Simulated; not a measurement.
# Soft modes of NbN

NbN in the cubic space group Fm3̄m; a = 4.421 Å. The phonons were computed with PBE by density-functional perturbation theory on 4 × 4 × 4 wavevectors (a plane-wave cutoff of 420 eV and 20 × 20 × 20 k-points), at the computed lattice constants.

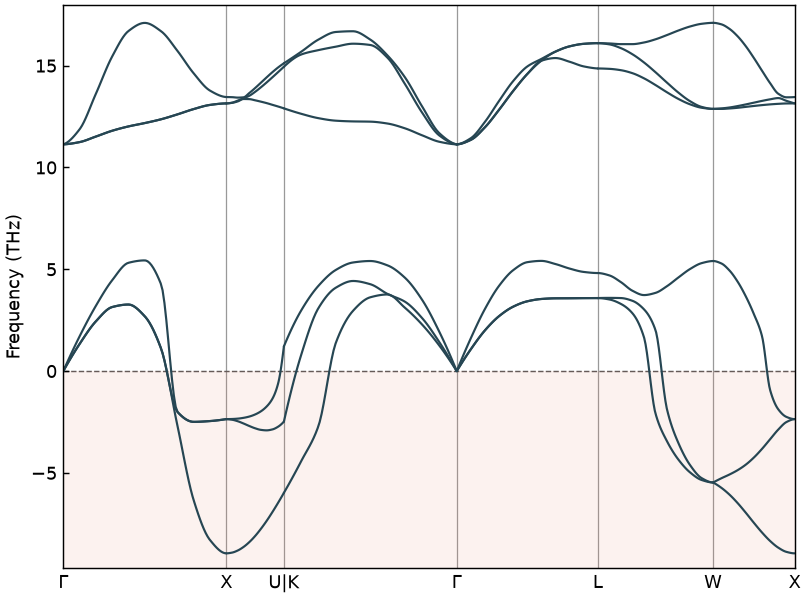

What lies below zero in the plot are imaginary frequencies. Three branches dip below zero; the softest mode has 8.95i THz, at X. In the harmonic approximation the energy therefore falls when the atoms are displaced along that mode, so this structure of NbN isn't a minimum of the energy with PBE. In it Nb has 74 % of the kinetic energy. Interpolated over the whole Brillouin zone, roughly 16 % of the modes are imaginary. Vibrations at finite temperature, which this calculation leaves out, can still hold such a structure together.

Cost of the run (DFPT phonons, PBE, NbN, 2 atoms, k-mesh 20×20×20, cutoff 420 eV, q-mesh 4×4×4): 11 min of wall time on 4 threads of Arm Neoverse V1, shared host.
